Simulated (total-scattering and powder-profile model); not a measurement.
# Distances between atoms in GaN: the function G(r)

GaN (space group P6₃mc, No. 186), with a = 3.180 Å and c = 5.166 Å. Total scattering of neutrons by this structure would give the G(r) below, computed and cut at Q = 35 Å⁻¹.

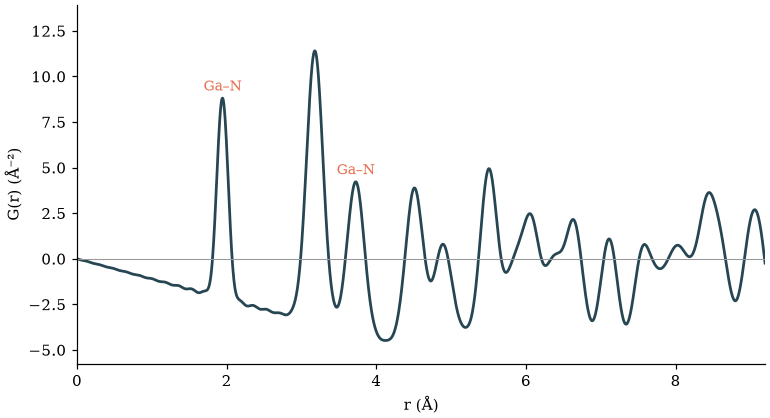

Ga–N pairs make the first peak, at 1.94 Å. In the structure Ga has four N neighbours at 1.94 Å. Next come Ga–Ga pairs at 3.17 Å, N–N pairs at 3.17 Å and Ga–N pairs at 3.23 Å. Below the first distance there are no pairs, so G(r) falls along −4πρ₀r, here with ρ₀ = 0.088 atoms/Å³; the ripples on that line and between the peaks come from the cut at Q = 35 Å⁻¹.

| pair | distance (Å) | neighbours per first atom |
| --- | --- | --- |
| Ga–N | 1.94 | 4 |
| Ga–Ga | 3.17 | 12 |
| N–N | 3.17 | 12 |
| Ga–N | 3.23 | 1 |
| Ga–N | 3.73 | 9 |
| Ga–Ga | 4.49 | 6 |
| N–N | 4.49 | 6 |
